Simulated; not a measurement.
# Br vacancy in LiBr: how the atoms around it move

A Br vacancy in LiBr, a crystal with space group Fm3̄m: neutral, in a supercell of 53 atoms whose total spin moment was set to 1 μB. The atoms were relaxed with PBE.

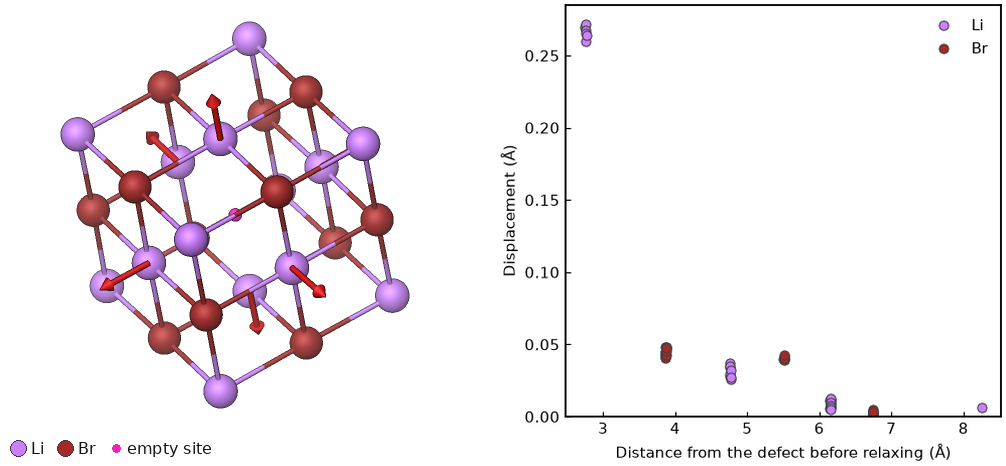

Left: the surroundings of the defect before relaxing, with arrows 6 times as long as the displacements. Right: how far each atom moves.

The nearest neighbours of the empty site are six Li. Their distance from it grows from 2.76 to 3.03 Å on average. The largest displacement is 0.27 Å; beyond 5.8 Å, half the shortest distance between a defect and its periodic image, no atom moves by more than 0.02 Å.

The run (relaxation of atoms, from a saved state, PBE, spin-polarised, Li27Br26, 53 atoms, k-mesh 1×1×1, cutoff 420 eV) took 21 s on 4 threads of Intel Xeon 6975P-C (Granite Rapids), shared host. The earlier runs whose files it reads are not counted.
